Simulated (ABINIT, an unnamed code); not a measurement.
**CaC2 (C2/m): one start, several treatments of the self-energy**

How much does the gap of CaC2 (C2/m) depend on the approximation to the self-energy?

Calculated with ABINIT 10.8.3; LDA and many-body steps on it, plane waves.

### 1. The starting structure

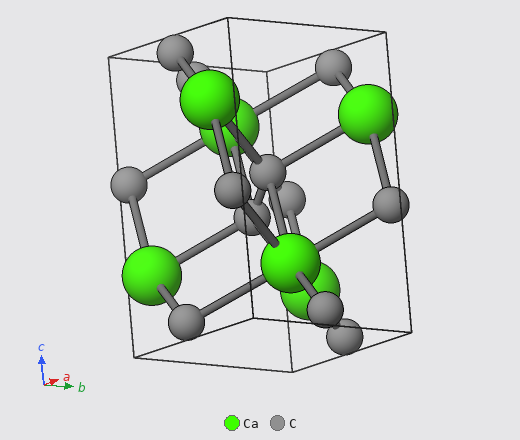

The starting structure, seen from a free direction (calcium green, carbon grey). This picture shows the conventional cell, with its axes. Some periodic images of atoms are drawn too.

The cell and positions are those that the Materials Project relaxed with its own functionals (PBE, PBE+U or r2SCAN), kept fixed.

### 2. Empty states on the mesh, 4×4×2 mesh, 338 bands

This step: ABINIT 10.8.3; DFT, LDA, plane waves, norm-conserving pseudopotentials.

The sums over transitions need many empty states on a uniform mesh; this step solves for them.

Contents of run.abi:

```
acell 3*1.0 Angstrom
rprim 
  3.578898933300 -1.915293625000 -0.000000000000
  3.578898933300 1.915293625000 0.000000000000
  -2.164249283300 0.000000000000 7.092929654600
ntypat 2
znucl 20 6
natom 6
typat 1 1 2 2 2 2
xred 
  0.797409330000 0.797409330000 0.753510350000
  0.202590670000 0.202590670000 0.246489650000
  0.079222430000 0.079222430000 0.564307530000
  0.920777570000 0.920777570000 0.435692470000
  0.451857890000 0.451857890000 0.058250210000
  0.548142110000 0.548142110000 0.941749790000
pp_dirpath "pseudos"
pseudos "Ca.upf, C.upf"
ecut 37
ngkpt 4 4 2
nshiftk 1
shiftk 0 0 0
kptopt 1
chksymbreak 0
iscf -2
irdden 1
istwfk *1
nband 338
nbdbuf 30
tolwfr 1e-09
nstep 60
prtvol 0
indata_prefix "in"
outdata_prefix "out"
tmpdata_prefix "tmp"
```

Run with:

```bash
> OMP_NUM_THREADS=1 mpirun -n 4 abinit run.abi > log
```

Numbers of over 12 decimals in the logs are rounded to 6 here.

Output:

```text
.Version 10.8.3 of ABINIT. v10.8.2 released Aug 2026.

 Symmetries : space group C2/m (# 12); Bravais mC (1-face-center monocl.)
[... echo of the input left out ...]
== DATASET  1 ==================================================================
-   mpi_nproc: 4, omp_nthreads: 1 (-1 if OMP is not activated)

--- !DatasetInfo
iteration_state: {dtset: 1, }
dimensions: {natom: 6, nkpt: 14, mband: 338, nsppol: 1, nspinor: 1, nspden: 1, mpw: 7080, }
cutoff_energies: {ecut:  37.0, pawecutdg:  -1.0, }
[...]
4.24384    4.24415    4.25900    4.26338    4.27006    4.28185    4.29156    4.30610
   4.33574    4.34826    4.35177    4.37484    4.37993    4.42079    4.44674    4.47266
   4.47959    4.48118
 prteigrs : prtvol=0 or 1, do not print more k-points.

== END DATASET(S) ==============================================================
================================================================================

 -outvars: echo values of variables after computation  --------
            nband         338
             nkpt          14
          spgroup          12
 [... the other variables as echoed above ...]

 Calculation completed.
```

Wall time 9.5 min (4 MPI ranks of Arm Neoverse V1, shared host); peak memory 0.91 GiB; 38 min of CPU time.

This step gave:

```yaml
gap: 2.180 eV
k_of_the_valence_top: 0.5, 0.5, 0.5
k_of_the_conduction_bottom: 0.5, 0, 0.5
least_direct_gap: 2.620 eV
k_points_computed: 14
lowest_point_of_the_top_converged_band_above_the_valence_top: 109.7843 eV
```

On this mesh the gap is 2.180 eV.

The density comes from a self-consistent run that is not shown.

### 3. Screening, 4×4×2 mesh, 136 bands, screening to 141.5 eV

The RPA dielectric matrix is built and inverted for each q.

This step: RPA screening on LDA, plane waves, norm-conserving pseudopotentials.

Changes to run.abi since step 2:

```diff
@@ -24,10 +24,11 @@
 chksymbreak 0
-iscf -2
-irdden 1
 istwfk *1
-nband 338
-nbdbuf 30
-tolwfr 1e-09
-nstep 60
-prtvol 0
+occopt 1
+irdwfk 1
+optdriver 3
+nband 136
+ecuteps 5.2
+inclvkb 2
+awtr 1
+symchi 1
 indata_prefix "in"
```

Output:

```text
.Version 10.8.3 of ABINIT. v10.8.2 released Aug 2026.

 Symmetries : space group C2/m (# 12); Bravais mC (1-face-center monocl.)
[... echo of the input left out ...]
== DATASET  1 ==================================================================
-   mpi_nproc: 4, omp_nthreads: 1 (-1 if OMP is not activated)

--- !DatasetInfo
iteration_state: {dtset: 1, }
dimensions: {natom: 6, nkpt: 14, mband: 136, nsppol: 1, nspinor: 1, nspden: 1, mpw: 7080, }
cutoff_energies: {ecut:  37.0, pawecutdg:  -1.0, }
electrons: {nelect:   3.60000000E+01, charge:   0.00000000E+00, occopt:   1.00000000E+00, tsmear:   1.00000000E-02, }

 SCREENING: Calculation of the susceptibility and dielectric matrices

 Based on a program developped by R.W. Godby, V. Olevano, G. Onida, and L. Reining.
 Incorporated in ABINIT by V. Olevano, G.-M. Rignanese, and M. Torrent.
.Using double precision arithmetic ; gwpc =  8

[... cell and pseudopotentials left out ...]
--------------------------------------------------------------------------------

 ==== K-mesh for the wavefunctions ====
 Number of points in the irreducible wedge :    14
[... list of points left out ...]
 Together with  4 symmetry operations and time-reversal symmetry
 yields    32 points in the full Brillouin Zone.

 ==== Q-mesh for the screening function ====
 Number of points in the irreducible wedge :    14
[... list of points left out ...]
 Together with  4 symmetry operations and time-reversal symmetry
 yields    32 points in the full Brillouin Zone.

 setmesh: FFT mesh size selected  =    27x   27x   54
          total number of points  =        39366

 vcoul_init : cutoff-mode = AUXILIARY_FUNCTION
 q-points for optical limit:   1
     1)      0.000010    0.000020    0.000030

- screening: taking advantage of time-reversal symmetry
- Maximum band index for partially occupied states nbvw = 18
- Remaining bands to be divided among processors   nbcw = 118
- Number of bands treated by each node ~29

 Number of electrons calculated from density =   36.0000; Expected =   36.0000
 average of density, n =  0.054861
 r_s =    1.6326
 omega_plasma =   22.5938 [eV]

 calculating chi0 at frequencies [eV] :
  1    0.000000E+00    0.000000E+00
  2    0.000000E+00    2.259375E+01

--------------------------------------------------------------------------------
  q-point number  1        q = ( 0.000000, 0.000000, 0.000000) [r.l.u.]
--------------------------------------------------------------------------------
[... chi0 elements left out ...]
 For q-point:  0.000010 0.000020 0.000030
  dielectric constant =   3.8873
  dielectric constant without local fields =   4.7886

  Average fulfillment of the sum rule on Im[epsilon] for q-point    1 :     68.14  [%]
[... wings left out ...]
  q-point number  2        q = ( 0.250000, 0.000000, 0.000000) [r.l.u.]
--------------------------------------------------------------------------------
[... chi0 elements left out ...]
  Average fulfillment of the sum rule on Im[epsilon] for q-point    2 :     72.92  [%]

 [... 12 further q-points ...]
```

Run time: 2.7 min. Hardware: 4 MPI ranks; peak memory 2.4 GiB.

Numbers from this step:

* ε∞ with local fields, on this mesh, along the program's q direction: 3.887
* the same without local fields: 4.789
* plasma frequency: 22.59 eV
* plane waves in the screening matrix: 361

Local fields lower ε∞ by 19 %. On a Γ-centred mesh this coarse the value itself is usually too large, while a short band sum pulls it down.

### 4. G0W0, Godby-Needs plasmon pole

The self-energy is evaluated for the states that the input lists, and the levels follow from it, in one-shot runs by the linearised quasiparticle equation.

This step: G0W0 on LDA, plane waves, norm-conserving pseudopotentials.

Changes to run.abi since step 3:

```diff
@@ -27,8 +27,19 @@
 irdwfk 1
-optdriver 3
+optdriver 4
 nband 136
+gwcalctyp 0
+ecutsigx 37
+symsigma 1
+nkptgw 3
+kptgw 
+  0.5000000000 0.5000000000 0.5000000000
+  0.5000000000 0.0000000000 0.5000000000
+  0.0000000000 0.0000000000 0.0000000000
+bdgw 
+  17 20
+  17 20
+  17 20
 ecuteps 5.2
-inclvkb 2
-awtr 1
-symchi 1
+irdscr 1
+ppmodel 1
 indata_prefix "in"
```

Output:

```text
.Version 10.8.3 of ABINIT. v10.8.2 released Aug 2026.

 Symmetries : space group C2/m (# 12); Bravais mC (1-face-center monocl.)
[... echo of the input left out ...]
== DATASET  1 ==================================================================
-   mpi_nproc: 4, omp_nthreads: 1 (-1 if OMP is not activated)

--- !DatasetInfo
iteration_state: {dtset: 1, }
dimensions: {natom: 6, nkpt: 14, mband: 136, nsppol: 1, nspinor: 1, nspden: 1, mpw: 7080, }
cutoff_energies: {ecut:  37.0, pawecutdg:  -1.0, }
electrons: {nelect:   3.60000000E+01, charge:   0.00000000E+00, occopt:   1.00000000E+00, tsmear:   1.00000000E-02, }

 SIGMA: Calculation of the GW corrections

 Based on a program developped by R.W. Godby, V. Olevano, G. Onida, and L. Reining.
 Incorporated in ABINIT by V. Olevano, G.-M. Rignanese, and M. Torrent.
.Using double precision arithmetic ; gwpc =  8

[... cell and pseudopotentials left out ...]
--------------------------------------------------------------------------------

 ==== K-mesh for the wavefunctions ====
 Number of points in the irreducible wedge :    14
[... list of points left out ...]
 Together with  4 symmetry operations and time-reversal symmetry
 yields    32 points in the full Brillouin Zone.

 ==== Q-mesh for screening function ====
 Number of points in the irreducible wedge :    14
[... list of points left out ...]
 Together with  4 symmetry operations and time-reversal symmetry
 yields    32 points in the full Brillouin Zone.

 vcoul_init : cutoff-mode = AUXILIARY_FUNCTION
 q-points for optical limit:   1
     1)      0.000010    0.000020    0.000030
 setmesh: FFT mesh size selected  =    45x   45x   75
          total number of points  =       151875

 Number of electrons calculated from density =   36.0000; Expected =   36.0000
 average of density, n =  0.054861
 r_s =    1.6326
 omega_plasma =   22.5938 [eV]

 === KS Band Gaps ===
  >>>> For spin  1
   Minimum direct gap =   2.6197 [eV], located at k-point      :   0.5000  0.0000  0.5000
   Fundamental gap    =   2.1803 [eV], Top of valence bands at :   0.5000  0.5000  0.5000
                                       Bottom of conduction at :   0.5000  0.0000  0.5000
 SIGMA fundamental parameters:
 PLASMON POLE MODEL  1
 number of plane-waves for SigmaX                 7077
 number of plane-waves for SigmaC and W            361
 number of plane-waves for wavefunctions          7077
 number of bands                                   136
 number of independent spin polarizations            1
 number of spinorial components                      1
 number of k-points in IBZ                          14
 number of q-points in IBZ                          14
 number of symmetry operations                       4
 number of k-points in BZ                           32
 number of q-points in BZ                           32
 number of frequencies for dSigma/dE                 9
 frequency step for dSigma/dE [eV]                0.25
 number of omega for Sigma on real axis              0
 max omega for Sigma on real axis  [eV]           0.00
 zcut for avoiding poles [eV]                     0.10

 EPSILON^-1 parameters (SCR file):
 dimension of the eps^-1 matrix on file            361
 dimension of the eps^-1 matrix used               361
 number of plane-waves for wavefunctions          7077
 number of bands                                   136
 number of q-points in IBZ                          14
 number of frequencies                               2
 number of real frequencies                          1
 number of imag frequencies                          1

 matrix elements of self-energy operator (all in [eV])

 Perturbative Calculation

--- !SelfEnergy_ee
iteration_state: {dtset: 1, }
kpoint     : [   0.500,    0.500,    0.500, ]
spin       : 1
KS_gap     :    4.447
QP_gap     :    6.867
Delta_QP_KS:    2.419
data: !SigmaeeData |
     Band     E0 <VxcDFT>   SigX SigC(E0)      Z dSigC/dE  Sig(E)    E-E0       E
       17   2.125 -14.384 -18.291   3.030   0.775  -0.291 -15.064  -0.680   1.445
       18   2.227 -14.478 -18.438   3.129   0.775  -0.290 -15.122  -0.644   1.584
       19   6.674 -11.734  -5.640  -3.941   0.825  -0.213  -9.959   1.776   8.450
       20   7.149 -11.508  -5.717  -3.866   0.823  -0.214  -9.923   1.585   8.734

--- !SelfEnergy_ee
iteration_state: {dtset: 1, }
kpoint     : [   0.500,    0.000,    0.500, ]
spin       : 1
KS_gap     :    2.620
QP_gap     :    4.669
Delta_QP_KS:    2.049
data: !SigmaeeData |
     Band     E0 <VxcDFT>   SigX SigC(E0)      Z dSigC/dE  Sig(E)    E-E0       E
       17   1.666 -13.992 -18.173   3.226   0.773  -0.293 -14.730  -0.738   0.928
       18   1.788 -14.117 -18.293   3.268   0.773  -0.294 -14.819  -0.702   1.086
[...]
--- !SelfEnergy_ee
iteration_state: {dtset: 1, }
kpoint     : [   0.000,    0.000,    0.000, ]
spin       : 1
KS_gap     :    3.342
QP_gap     :    5.609
Delta_QP_KS:    2.267
data: !SigmaeeData |
     Band     E0 <VxcDFT>   SigX SigC(E0)      Z dSigC/dE  Sig(E)    E-E0       E
[...]
18   1.958 -13.933 -16.654   1.843   0.781  -0.280 -14.619  -0.686   1.272
       19   5.300 -11.853  -6.579  -3.332   0.814  -0.228 -10.272   1.581   6.880
       20   6.204 -12.931  -7.276  -3.463   0.809  -0.236 -11.158   1.773   7.977

== END DATASET(S) ==============================================================
================================================================================

 -outvars: echo values of variables after computation  --------
           etotal      0.0000000000E+00
            nband         136
             nkpt          14
          spgroup          12
 [... the other variables as echoed above ...]

 Calculation completed.
```

Elapsed: 46 s, on 4 MPI ranks; peak memory 2.2 GiB; 3.1 min of CPU time.

This step gave:

```
G0W0 gap on the points computed              : 4.171 eV
starting gap on the mesh                     : 2.180 eV
k of the valence top                         : 0.5, 0.5, 0.5
k of the conduction bottom                   : 0.5, 0, 0.5
Z at the valence top                         : 0.775
Z at the conduction bottom                   : 0.82
least direct G0W0 gap on the computed points : 4.669 eV
```

The gap on the mesh goes from 2.18 eV to 4.17 eV, a correction of +1.99 eV.

### 5. G0W0, Engel-Farid plasmon pole

Changes to run.abi since step 4:

```diff
@@ -43,3 +43,3 @@
 irdscr 1
-ppmodel 1
+ppmodel 4
 indata_prefix "in"
```

Output:

```text
.Version 10.8.3 of ABINIT. v10.8.2 released Aug 2026.

 Symmetries : space group C2/m (# 12); Bravais mC (1-face-center monocl.)
[... echo of the input left out ...]
== DATASET  1 ==================================================================
-   mpi_nproc: 4, omp_nthreads: 1 (-1 if OMP is not activated)

--- !DatasetInfo
iteration_state: {dtset: 1, }
dimensions: {natom: 6, nkpt: 14, mband: 136, nsppol: 1, nspinor: 1, nspden: 1, mpw: 7080, }
cutoff_energies: {ecut:  37.0, pawecutdg:  -1.0, }
electrons: {nelect:   3.60000000E+01, charge:   0.00000000E+00, occopt:   1.00000000E+00, tsmear:   1.00000000E-02, }

 SIGMA: Calculation of the GW corrections

 Based on a program developped by R.W. Godby, V. Olevano, G. Onida, and L. Reining.
 Incorporated in ABINIT by V. Olevano, G.-M. Rignanese, and M. Torrent.
.Using double precision arithmetic ; gwpc =  8

[... cell and pseudopotentials left out ...]
--------------------------------------------------------------------------------

 ==== K-mesh for the wavefunctions ====
 Number of points in the irreducible wedge :    14
[... list of points left out ...]
 Together with  4 symmetry operations and time-reversal symmetry
 yields    32 points in the full Brillouin Zone.

 ==== Q-mesh for screening function ====
 Number of points in the irreducible wedge :    14
[... list of points left out ...]
 Together with  4 symmetry operations and time-reversal symmetry
 yields    32 points in the full Brillouin Zone.

 vcoul_init : cutoff-mode = AUXILIARY_FUNCTION
 q-points for optical limit:   1
     1)      0.000010    0.000020    0.000030
 setmesh: FFT mesh size selected  =    45x   45x   75
          total number of points  =       151875

 Number of electrons calculated from density =   36.0000; Expected =   36.0000
[...]
number of plane-waves for wavefunctions          7077
 number of bands                                   136
 number of q-points in IBZ                          14
 number of frequencies                               2
 number of real frequencies                          1
 number of imag frequencies                          1

 matrix elements of self-energy operator (all in [eV])

 Perturbative Calculation

--- !SelfEnergy_ee
iteration_state: {dtset: 1, }
kpoint     : [   0.500,    0.500,    0.500, ]
spin       : 1
KS_gap     :    4.447
QP_gap     :    6.997
Delta_QP_KS:    2.550
data: !SigmaeeData |
     Band     E0 <VxcDFT>   SigX SigC(E0)      Z dSigC/dE  Sig(E)    E-E0       E
       17   2.125 -14.384 -18.291   2.834   0.793  -0.260 -15.235  -0.852   1.274
       18   2.227 -14.478 -18.438   2.940   0.793  -0.261 -15.287  -0.808   1.419
       19   6.674 -11.734  -5.640  -4.016   0.838  -0.194  -9.993   1.742   8.416
[...]
--- !SelfEnergy_ee
iteration_state: {dtset: 1, }
kpoint     : [   0.500,    0.000,    0.500, ]
spin       : 1
KS_gap     :    2.620
QP_gap     :    4.754
Delta_QP_KS:    2.134
data: !SigmaeeData |
     Band     E0 <VxcDFT>   SigX SigC(E0)      Z dSigC/dE  Sig(E)    E-E0       E
[...]
--- !SelfEnergy_ee
iteration_state: {dtset: 1, }
kpoint     : [   0.000,    0.000,    0.000, ]
spin       : 1
KS_gap     :    3.342
QP_gap     :    5.733
Delta_QP_KS:    2.391
data: !SigmaeeData |
     Band     E0 <VxcDFT>   SigX SigC(E0)      Z dSigC/dE  Sig(E)    E-E0       E
[...]
19   5.300 -11.853  -6.579  -3.442   0.827  -0.208 -10.337   1.516   6.815
       20   6.204 -12.931  -7.276  -3.553   0.822  -0.216 -11.203   1.728   7.931

== END DATASET(S) ==============================================================
================================================================================

 -outvars: echo values of variables after computation  --------
           etotal      0.0000000000E+00
            nband         136
             nkpt          14
          spgroup          12
 [... the other variables as echoed above ...]

 Calculation completed.
```

Run time: 20 s. Hardware: 4 MPI ranks; peak memory 2 GiB; 78 s of CPU time.

Numbers from this step:

```
G0W0 gap on the points computed              : 4.25 eV
starting gap on the mesh                     : 2.180 eV
k of the valence top                         : 0.5, 0.5, 0.5
k of the conduction bottom                   : 0.5, 0, 0.5
Z at the valence top                         : 0.793
Z at the conduction bottom                   : 0.834
least direct G0W0 gap on the computed points : 4.754 eV
```

Against G0W0 in ABINIT (4×4×2 mesh, 136 bands, screening to 141.5 eV, Godby-Needs plasmon pole), the gap moves by +0.079 eV.

### 6. G0W0, Hybertsen-Louie plasmon pole

Changes to run.abi since step 5:

```diff
@@ -43,3 +43,3 @@
 irdscr 1
-ppmodel 4
+ppmodel 2
 indata_prefix "in"
```

Output:

```text
.Version 10.8.3 of ABINIT. v10.8.2 released Aug 2026.

 Symmetries : space group C2/m (# 12); Bravais mC (1-face-center monocl.)
[... echo of the input left out ...]
== DATASET  1 ==================================================================
-   mpi_nproc: 4, omp_nthreads: 1 (-1 if OMP is not activated)

--- !DatasetInfo
iteration_state: {dtset: 1, }
dimensions: {natom: 6, nkpt: 14, mband: 136, nsppol: 1, nspinor: 1, nspden: 1, mpw: 7080, }
cutoff_energies: {ecut:  37.0, pawecutdg:  -1.0, }
[...]
Band     E0 <VxcDFT>   SigX SigC(E0)      Z dSigC/dE  Sig(E)    E-E0       E
[...]
19   5.300 -11.853  -6.579  -3.691   0.855  -0.170 -10.499   1.354   6.653
       20   6.204 -12.931  -7.276  -3.786   0.852  -0.174 -11.339   1.591   7.795

== END DATASET(S) ==============================================================
================================================================================

 -outvars: echo values of variables after computation  --------
           etotal      0.0000000000E+00
            nband         136
             nkpt          14
          spgroup          12
 [... the other variables as echoed above ...]

 Calculation completed.
```

It took 44 s on 4 MPI ranks; peak memory 2.1 GiB.

This step gave:

```yaml
g0w0_gap_on_the_points_computed: 4.306 eV
starting_gap_on_the_mesh: 2.180 eV
k_of_the_valence_top: 0.5, 0.5, 0.5
k_of_the_conduction_bottom: 0.5, 0, 0.5
least_direct_g0w0_gap_on_the_computed_points: 4.837 eV
```

Against G0W0 in ABINIT (4×4×2 mesh, 136 bands, screening to 141.5 eV, Godby-Needs plasmon pole), the gap moves by +0.135 eV.

(Part 1 of 2 ends here.)

[Paths, hosts, dates, memory and timing lines, banners, echoed tables and standing remarks are left out of the program output.]

[Logs are printed without paths, hosts, clocks, repeated set-up lines and the standing remarks that a program may print on its own settings, such as how far it seeks lower states.]

[Runs of the session that timed out or met a known fault of the program may be left out.]

[Hosts, paths, dates, database ids (printed as entryN), source tags and the programs' standing remarks are cut or masked in the printed files.]

[G0W0 gaps are taken among the corrected bands and points alone; a level outside them can change the order at an edge.]

[Where the unnamed code stands beside ABINIT at settings called matched, ABINIT's density can come from a denser mesh and the files from another edition; pairs whose starting gaps differed by over 0.03 eV were left out, so agreement reads better than it is.]
